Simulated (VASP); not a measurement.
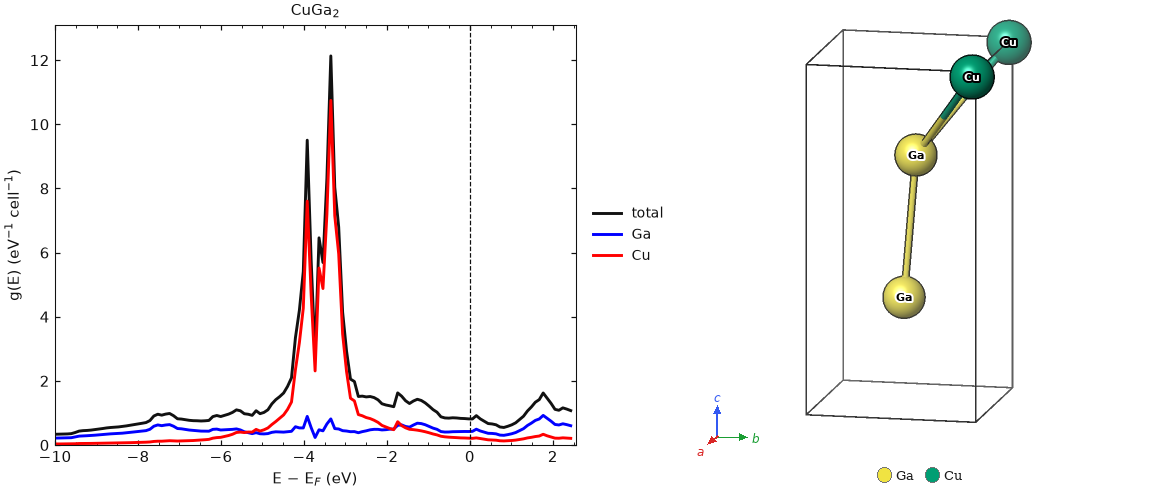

Density of states, beside the structure. Energies are counted from the Fermi level. The partial curves are resolved by atom and angular momentum inside the PAW spheres; the rest of the total lies between the spheres.

System: CuGa₂, space group P1 (No. 1), 3 atoms in the cell, atoms moved at random by about 0.1 Å.

```xyz
3
Lattice="2.8300 0.0000 0.0000 0.0000 2.8300 0.0000 0.0000 0.0000 5.8390" Properties=species:S:1:pos:R:3 pbc="T T T"
Ga    1.5191    1.5481    4.1320
Ga    1.5324    1.3517    1.7547
Cu    0.0077   -0.0558   -0.0838
```

VASP; TPSS with D3 dispersion, VASP PAW PBE potentials, minimal, no spin polarisation, no spin-orbit coupling, 9×9×5 k mesh in the self-consistent step, 500 eV cutoff.

Q: What is the density of states at the Fermi level?

A: It is a metal. The density of states at the Fermi level is about 0.84 per eV and cell (mean within 0.25 eV), or 0.28 per atom.

Q: What carries the states at the Fermi level?

A: By projected weight, the states within 0.3 eV of the Fermi level are Ga (65 %) and Cu (35 %).

Q: Where is the tallest peak in the window, and which states make it?

A: The tallest peak in the window is at −3.4 eV; by projected weight it is Cu almost alone (inside the spheres).

The density of states comes from the program's own step for it, whose mesh and broadening can differ from those of the self-consistent step. The PAW data sets were made with another functional. The cell is at −7 GPa in this functional.

The VASP run behind this (3 atoms in its input) took 5.4 min of wall time on one MPI rank of AMD EPYC 9R45 (Zen 5). Command: `mpirun -np 1 vasp_std > vasp.out`. The host was shared with other jobs, which can slow a run.
